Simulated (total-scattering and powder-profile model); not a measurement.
# When intensities mislead: texture in Li₂GeF₆

Li₂GeF₆ in the trigonal space group P321, a = 8.410 Å and c = 4.620 Å. The lines were simulated for Cu Kα₁ and Kα₂ radiation, once for crystallites that point in all directions alike and once for a sample with a preferred orientation. Lines that stand closer than their width are drawn as one, and each pattern is scaled to its own strongest.

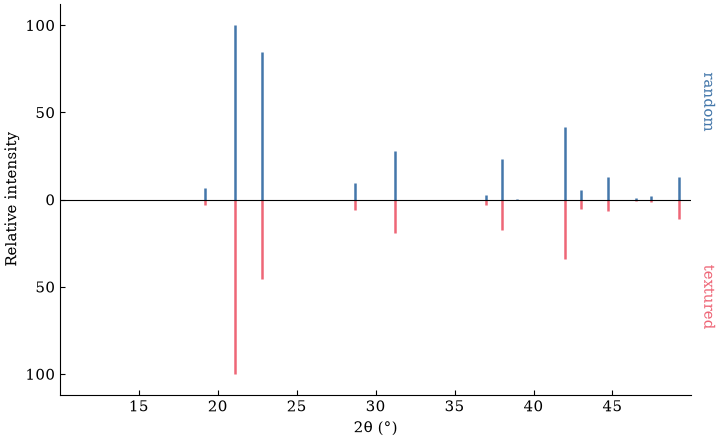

The clearest sign is the peak at 22.8°, (101): 85 % of the strongest in the random powder, 46 % in the textured one. The texture follows the March–Dollase function with parameter 0.7, under 1: crystallites lie mostly with (010) planes parallel to the sample's surface, as plates do, and reflections of planes near to them gain. Positions don't change, so such a pattern still fits the lattice but not the intensities that the structure alone would give.
